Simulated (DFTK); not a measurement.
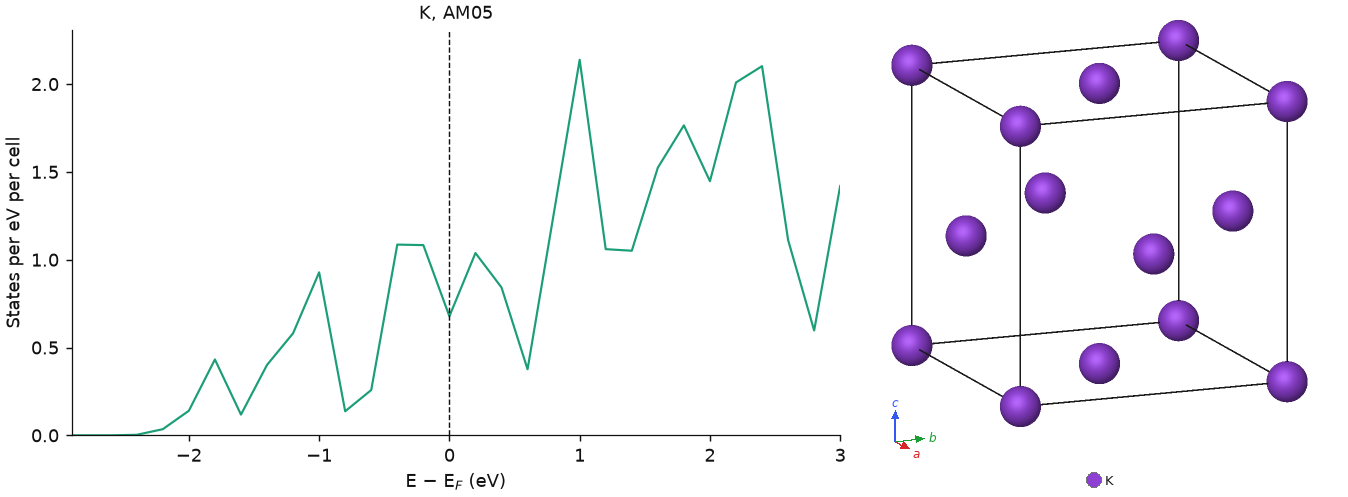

Density of states, beside the structure. Energies are counted from the Fermi level.

System: fcc K, space group Fm-3m, 1 atom in the primitive cell.

Level of theory: AM05, dojo.nc.sr.pbesol.v0_4_1.standard.upf (PBEsol), no spin polarisation, no spin-orbit coupling, 5×5×5 k mesh in the self-consistent step, 1007 eV cutoff; code DFTK 0.8.2.

### Metal or insulator, and how many states lie at the Fermi level?

It is a metal. The density of states at the Fermi level is about 0.93 per eV and cell (mean within 0.25 eV).

The density of states was taken on a 6×6×6 mesh. The potentials were made for another functional. This isn't the form of K at room conditions, which is bcc. The k mesh is thin for a density of states, so fine features aren't converged.

Timing: the DFTK run behind this took 72 s of wall time on one thread of Intel Xeon 6975P-C (Granite Rapids). Command: `julia --threads=1 run.jl`. The host was shared with other jobs.
